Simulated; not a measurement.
# LaPd2Sb2 (P4/nmm): melt, quench and glass, part 3 of 4

Aim: pack the atoms of LaPd2Sb2 (P4/nmm) at random at 1.22 times the crystal's volume, melt them at 2760 K, quench, and relax to a glass.

DFT PBE, scalar-relativistic, plane waves, PAW. The steps go on from the part before.

### 15 The log goes on: the quenched cell relaxed, volume free

The log, continued:

```text
relax step   8: F+E_penalty+E_count = -99504.89386540 eV  Δ(F+E_penalty+E_count) = -2.589e-1 eV  max|allowed force component| = 3.307e-1 eV/Å  Δτ_max = 0.1983 Å  P = +0.163 GPa  Ω = 361.595 Å³  energy of the carried Pulay correction = +1.378e-2 eV  fix = [alpha, beta, gamma, b/a, c/a]  reactions: b/a +0.767, c/a -0.859 GPa; alpha +2.712, beta -0.703, gamma +0.499 GPa/rad  (7 SCF iters, dr2 threshold 1.50e-6 eV, accepted)
relax step   9: F+E_penalty+E_count = -99505.07041930 eV  Δ(F+E_penalty+E_count) = -1.766e-1 eV  max|allowed force component| = 2.933e-1 eV/Å  Δτ_max = 0.2000 Å  P = +0.207 GPa  Ω = 360.534 Å³  energy of the carried Pulay correction = +1.403e-2 eV  fix = [alpha, beta, gamma, b/a, c/a]  reactions: b/a +1.873, c/a -1.604 GPa; alpha +2.160, beta -1.290, gamma +0.294 GPa/rad  (7 SCF iters, dr2 threshold 1.50e-6 eV, accepted)
relax step  10: F+E_penalty+E_count = -99505.00493344 eV  Δ(F+E_penalty+E_count) = +6.549e-2 eV  max|allowed force component| = 8.867e-1 eV/Å  Δτ_max = 0.1766 Å  P = -0.993 GPa  Ω = 365.119 Å³  energy of the carried Pulay correction = +1.298e-2 eV  fix = [alpha, beta, gamma, b/a, c/a]  (7 SCF iters, dr2 threshold 1.50e-6 eV, rejected (line search))
relax step  11: F+E_penalty+E_count = -99505.14491560 eV  Δ(F+E_penalty+E_count) = -7.450e-2 eV  max|allowed force component| = 2.383e-1 eV/Å  Δτ_max = 0.0869 Å  P = -0.018 GPa  Ω = 361.166 Å³  energy of the carried Pulay correction = +1.388e-2 eV  fix = [alpha, beta, gamma, b/a, c/a]  reactions: b/a +1.884, c/a -1.682 GPa; alpha +1.798, beta -1.382, gamma +0.188 GPa/rad  (10 SCF iters, accepted)
relax step  12: F+E_penalty+E_count = -99505.18149630 eV  Δ(F+E_penalty+E_count) = -3.658e-2 eV  max|allowed force component| = 1.229e-1 eV/Å  Δτ_max = 0.1000 Å  P = +0.352 GPa  Ω = 359.246 Å³  energy of the carried Pulay correction = +1.432e-2 eV  fix = [alpha, beta, gamma, b/a, c/a]  reactions: b/a +2.098, c/a -2.014 GPa; alpha +1.405, beta -1.483, gamma +0.032 GPa/rad  (7 SCF iters, dr2 threshold 1.50e-6 eV, accepted)
relax step  13: F+E_penalty+E_count = -99505.19539404 eV  Δ(F+E_penalty+E_count) = -1.390e-2 eV  max|allowed force component| = 1.686e-1 eV/Å  Δτ_max = 0.1046 Å  P = -0.152 GPa  Ω = 361.540 Å³  energy of the carried Pulay correction = +1.380e-2 eV  fix = [alpha, beta, gamma, b/a, c/a]  reactions: b/a +2.037, c/a -2.042 GPa; alpha +0.987, beta -1.533, gamma -0.017 GPa/rad  (7 SCF iters, dr2 threshold 9.43e-7 eV, accepted)
relax step  14: F+E_penalty+E_count = -99505.20380436 eV  Δ(F+E_penalty+E_count) = -8.410e-3 eV  max|allowed force component| = 7.395e-2 eV/Å  Δτ_max = 0.0452 Å  P = -0.168 GPa  Ω = 361.257 Å³  energy of the carried Pulay correction = +1.386e-2 eV  fix = [alpha, beta, gamma, b/a, c/a]  reactions: b/a +2.036, c/a -1.953 GPa; alpha +1.093, beta -1.559, gamma +0.040 GPa/rad  (6 SCF iters, dr2 threshold 1.50e-6 eV, accepted)
relax step  15: F+E_penalty+E_count = -99505.20776632 eV  Δ(F+E_penalty+E_count) = -3.962e-3 eV  max|allowed force component| = 3.873e-2 eV/Å  Δτ_max = 0.0182 Å  P = -0.013 GPa  Ω = 360.705 Å³  energy of the carried Pulay correction = +1.399e-2 eV  fix = [alpha, beta, gamma, b/a, c/a]  reactions: b/a +2.032, c/a -1.978 GPa; alpha +1.138, beta -1.628, gamma +0.003 GPa/rad  (6 SCF iters, dr2 threshold 3.42e-7 eV, accepted)
Basis set: ecut = 420 eV, 7075 PW (Γ), exchange–correlation on 96×96×96 points (8 copies of the dense FFT grid, shifted against one another)
Initial wavefunctions: pseudopotential atomic-orbital guess (no wavefunctions were taken with the density)
iter 1 solved again at ethr=1.74e-7 eV; its pass at ethr=3.10e-3 eV (dr2=4.02e-4 eV) is discarded
SCF iter   1: F=—  HF=-99505.189434 eV  |F-HF|=—  |Δ(HF+E_count)|=         —  Δρ=3.07e-4  dr2=5.38e-5  ethr=1.74e-7  ⟨swp⟩=4.0  Hψ=892  notcnv=0
preconditioner: auto → Resta (q_TF=auto, 2.533 Å⁻¹)  ε∞=9.6  [insulator: Δε(μ)=0.379 eV  Ē_g=7.223 eV  σ=0.050 eV  W_gap=0.50  n_scr=92 (ndim 8)  ℏωp=21.1 eV  f_vac=0.001  D(μ)=22.57/eV (n_scr^D=250)  ε∞_Penn≈9.6]
SCF iter   2: F=—  HF=-99505.189364 eV  |F-HF|=—  |Δ(HF+E_count)|=   6.93e-5  Δρ=1.56e-4  dr2=1.81e-5  ethr=2.33e-8  ⟨swp⟩=2.0  Hψ=255  notcnv=0
SCF iter   3: F=—  HF=-99505.189430 eV  |F-HF|=—  |Δ(HF+E_count)|=   6.56e-5  Δρ=3.05e-5  dr2=1.21e-6  ethr=7.84e-9  ⟨swp⟩=2.0  Hψ=183  notcnv=0
SCF iter   4: F=—  HF=-99505.189431 eV  |F-HF|=—  |Δ(HF+E_count)|=   7.02e-7  Δρ=5.42e-6  dr2=4.30e-8  ethr=5.23e-10  ⟨swp⟩=2.0  Hψ=255  notcnv=0
iter 5 did not close the SCF: its close was put off for the readings that it lacked (scf_convergence_deferred on its scf_iter line)
SCF iter   5: F=-99505.189431 eV  HF=-99505.189431 eV  |F-HF|=2.04e-9  |Δ(HF+E_count)|=   4.33e-8  Δρ=1.01e-6  dr2=4.03e-9  ethr=1.86e-11  ⟨swp⟩=2.0  Hψ=254  notcnv=0
SCF iter   6: F=-99505.189431 eV  HF=-99505.189431 eV  |F-HF|=2.33e-10  |Δ(HF+E_count)|=  1.16e-10  Δρ=3.63e-7  dr2=5.93e-10  ethr=1.74e-12  ⟨swp⟩=3.0  Hψ=570  notcnv=0
SCF 16 converged in 6 iterations: F = -99505.189431 eV  dr2 = 5.93e-10
relax step  16: F+E_penalty+E_count = -99505.18943082 eV  Δ(F+E_penalty+E_count) = +1.834e-2 eV  max|allowed force component| = 3.876e-2 eV/Å  Δτ_max = 0.0000 Å  P = -0.004 GPa  Ω = 360.705 Å³  fix = [alpha, beta, gamma, b/a, c/a]  reactions: b/a +2.033, c/a -1.978 GPa; alpha +1.139, beta -1.628, gamma +0.002 GPa/rad  stress off target by 4.19e-3 GPa on what of the cell is left free  SCF on the basis re-selected at this cell (its energy is not comparable with the rows above)  (6 SCF iters)
basis re-selected at this cell: Δ(F+E_penalty+E_count) = +1.834e-2 eV, ΔP = +0.009 GPa vs the last step (what re-selecting the basis moved, of the pressure what is left beyond the Pulay correction that the steps carried, after the strain that the cell walked since its last selection, with what the two solves' SCF thresholds leave and, on support functions, any second-order correction that the steps lacked; it is no measure of the basis error at this ecutwfc). The dense FFT grid was sized anew with the basis: this SCF ran on 48×48×48 points, the steps before it on 54×54×54, so part of this shift can come from that change (see relax.cell in the input reference). This SCF's stress stands 4.19e-3 GPa from its target on what of the cell is left free (relax.cell.stress_tol is 3.00e-1 GPa) and its largest allowed force component is 3.88e-2 eV/Å (relax.f_tol is 5.00e-2 eV/Å): within both
SCF converged after 6 iterations
Free energy (F): -99505.189431 eV
Harris-Foulkes:  -99505.189431 eV  (|F-HF|=2.33e-10)
Internal energy: -99505.161221 eV  (E = F + TS)
E sigma→0 (E₀):  -99505.175326 eV
Entropy (-TS):   -0.028209 eV (-1.881 meV/atom)
Fermi energy:    13.610763 eV
--- Per-component energies (eV) ---
  E_band       = -2309.995307
  E_kinetic    = 4915.573969
  E_local      = -27803.352124  (includes V_loc(G=0)·N_el)
  E_nonlocal   = 3768.383701
  E_hartree    = 12131.012763
  E_xc         = -2266.134269
  E_vxc        = -2297.572760  (∫ρ·V_xc dr)
  E_paw        = -66214.926378  (= ΣΔE_a)
  E_vpaw       = -5155.055218  (= ΣTr[D̂ρ^β])
  E_aug_tail   = 0.001246  (compensation charges beyond the density's cutoff)
  E_ewald      = -24035.720128
  E_smearing   = -0.028209  (= −TS)
  E_closure    = 0.000000  (closes the sum)
  Σ components = -99505.189431   (vs F -99505.189431, Δ=0.00e0)
--- Forces (eV/Å), atoms counted from 1 ---
  atom   1  La     0.01307539    -0.00665030     0.01162367
  atom   2  La    -0.03159566    -0.00380980     0.01216654
  atom   3  La     0.02524198    -0.02167500     0.00751938
  atom   4  Pd    -0.01093652     0.03479437    -0.01395234
  atom   5  Pd    -0.01123188    -0.01069660     0.03550422
  atom   6  Pd    -0.00621527     0.03178578    -0.00293755
  atom   7  Pd    -0.00784590    -0.00798741    -0.00395191
  atom   8  Pd    -0.00274339     0.00440047     0.00021964
  atom   9  Pd     0.01108213     0.01941889     0.00841429
  atom  10  Sb     0.02260169     0.01483044    -0.01248901
  atom  11  Sb     0.01670878    -0.03876299    -0.03367016
  atom  12  Sb    -0.01548607    -0.01601520     0.00941137
  atom  13  Sb    -0.00293520    -0.00218797    -0.00705851
  atom  14  Sb    -0.00920675     0.00550593    -0.01791193
  atom  15  Sb     0.00948962    -0.00296016     0.00710877
  max |Σ_I F_I| component: 9.53e-6 eV/Å
--- Stress (GPa, compression-positive) ---
       -0.058550      -0.002031       1.627819
       -0.002031       2.028643      -1.138616
        1.627819      -1.138616      -1.982667
  P = ⅓ Tr σ = -0.0042 GPa (-0.042 kbar)
--- Band table (eV) ---
  k-point 0: bands = ["-70.9358", "-70.9291", "-70.9233", "-70.9193", "-70.9013", "-70.7557", "-36.8372", "-36.7982", "-36.7899", "-36.7818", "-36.7523", "-36.7512", "-36.7023", "-36.6862", "-36.6497", "-36.6386", "-36.6067", "-36.5955", "-36.5727", "-36.5688", "-36.5260", "-36.5146", "-36.5015", "-36.4060", "-19.4218", "-19.3213", "-19.2410", "-15.8465", "-15.8330", "-15.8174", "-15.8165", "-15.8047", "-15.7728", "-15.7660", "-15.7559", "-15.7533", "-15.7367", "-15.7244", "-15.7180", "-15.7138", "-15.7061", "-15.7041", "-15.6981", "-15.6940", "-15.6881", "-15.6880", "-15.6800", "-15.6742", "-15.6621", "-15.6366", "-15.6203", "-15.6091", "-15.2689", "-15.2488", "-15.2268", "-15.1781", "-15.1684", "-3.7459", "-3.4518", "-3.3142", "-3.2377", "-3.1642", "-3.0784", "-2.9536", "-2.8564", "-2.4519", "2.0221", "3.4724", "3.7010", "4.2756", "4.3078", "4.8975", "8.4142", "8.6301", "8.6395", "8.6567", "8.9344", "9.0889", "9.2993", "9.3100", "9.5206", "9.6685", "9.7088", "9.7484", "9.8788", "9.9471", "10.0237", "10.1270", "10.1805", "10.2456", "10.3205", "10.3727", "10.4897", "10.5858", "10.6737", "10.7854", "10.8148", "10.9305", "11.0317", "11.1143", "11.1944", "11.2781", "11.4405", "11.5319", "11.5616", "11.6049", "11.6251", "11.7894", "11.9090", "12.0490", "12.1498", "12.3661", "12.5776", "12.7561", "13.0390", "13.6108", "13.9899", "14.1803", "14.5103", "14.5741", "14.7040", "14.8357", "14.9571", "14.9972", "15.0961", "15.1686", "15.1966", "15.2273", "15.2728", "15.3081", "15.3427", "15.3461", "15.3883", "15.4033", "15.4440", "15.4896", "15.5163", "15.5399", "15.5575"]
--- Relaxed structure (15 steps of the walk, 14 accepted, 1 SCFs on fresh bases) ---
  F+E_penalty+E_count = -99505.18943082 eV   max|allowed force component| = 3.876e-2 eV/Å   (the final SCF, on the basis selected at the relaxed cell)
  cell:  # Å, volume = 360.7046 Å³
    - [7.118424798109968, 4.3792917742241087e-113, -6.595706291818432e-111]
    - [4.3792917742241087e-113, 7.118424798109968, 3.3973882529063505e-111]
    - [-6.595706291818432e-111, 3.3973882529063505e-111, 7.118424798109968]
  atoms:
    - { symbol: La, position: [0.6124543923653262, 0.3657213324307122, 0.13013546554341343] }
    - { symbol: La, position: [0.15240241317509723, 0.2975636270113626, 0.15736787953579096] }
    - { symbol: La, position: [0.8769784295481406, 0.4649614899568958, 0.7276658620624394] }
    - { symbol: Pd, position: [0.14918900746519087, 0.7466423158881318, 0.5301799894357369] }
    - { symbol: Pd, position: [0.28413754586572865, 0.41365261431257966, 0.6415228390067004] }
    - { symbol: Pd, position: [0.7394311937694763, 0.8333244920650059, 0.6911781241214197] }
    - { symbol: Pd, position: [0.4590374655891002, 0.06031703679630492, 0.37137131396936823] }
    - { symbol: Pd, position: [0.9547203869354651, 0.9758651333822689, -0.0043218862255439035] }
    - { symbol: Pd, position: [0.5823690229604552, 0.1832839146728164, 0.7140528720049881] }
    - { symbol: Sb, position: [0.8319957826050683, 0.0845117675302463, 0.42404103992784076] }
    - { symbol: Sb, position: [0.5131027398637714, 0.6604670448024271, 0.459519934617254] }
    - { symbol: Sb, position: [0.24070961661449033, 0.6826917865171817, 0.9288406791202961] }
    - { symbol: Sb, position: [0.9251954788636505, 0.6992905701450663, 0.2460587218992453] }
    - { symbol: Sb, position: [0.19309032039128257, 0.07315307044083873, 0.693980453311823] }
    - { symbol: Sb, position: [0.546429260387756, 0.9447189277481618, 0.9990614769692271] }
```

It took 23 s on 8 threads of Arm Neoverse V1, shared host; peak memory 0.52 GiB.

Step by step:

```
step  energy from step 1 (eV/cell)  largest force component (eV/Å)  pressure (GPa)  volume (Å³)
   1                        0.0000                          0.9146           -4.83       426.95
   2                       -1.5646                          1.1175            1.28       379.86
   3                       -2.1046                          0.7162            0.75       376.42
   4                       -2.6237                          0.8474           -0.01       374.75
   5                       -3.1442                          0.8372           -0.58       373.01
   6                       -3.6138                          0.7356           -0.31       368.32
   7                       -3.9833                          0.5385           -0.09       364.83
   8                       -4.2421                          0.3307            0.16       361.59
   9                       -4.4187                          0.2933            0.21       360.53
 10x                       -4.3532                          0.8867           -0.99       365.12
  11                       -4.4932                          0.2383           -0.02       361.17
  12                       -4.5298                          0.1229            0.35       359.25
  13                       -4.5437                          0.1686           -0.15       361.54
  14                       -4.5521                          0.0740           -0.17       361.26
  15                       -4.5560                          0.0387           -0.01       360.70
  16                       -4.5377                          0.0388            0.00       360.70
```

Step 1 is the start. Step 16 repeats the geometry before on a plane-wave basis chosen anew for that cell, so the energy can jump there without any move; the table keeps such jumps. 1 step was tried and not accepted (marked x).

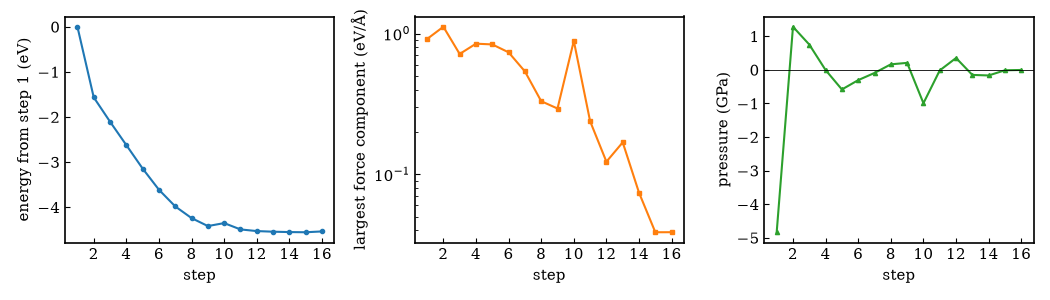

Energy, largest force and pressure along the relaxation.

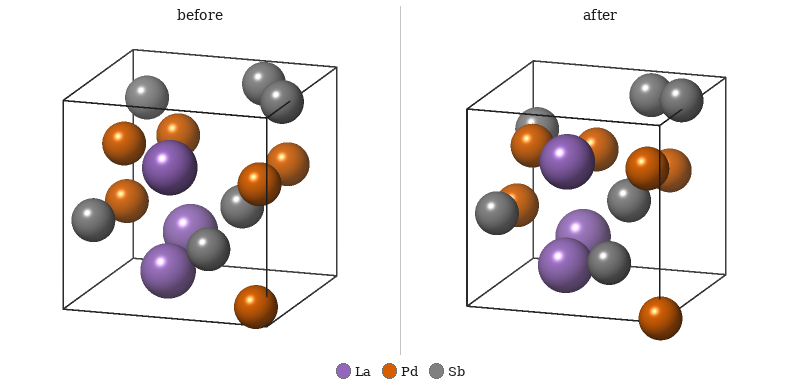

The structure before (left) and after (right), drawn at the same scale. Each atom of the cell is drawn once.

| input's cell | before | after | change |
| --- | --- | --- | --- |
| a (Å) | 7.530 | 7.118 | -5.5 % |
| b (Å) | 7.530 | 7.118 | -5.5 % |
| c (Å) | 7.530 | 7.118 | -5.5 % |
| volume (Å³/atom) | 28.46 | 24.05 | -15.5 % |

The atom that moved most is Sb14, by 1.18 Å, apart from the change of the cell.

[end of part 3 of 4]
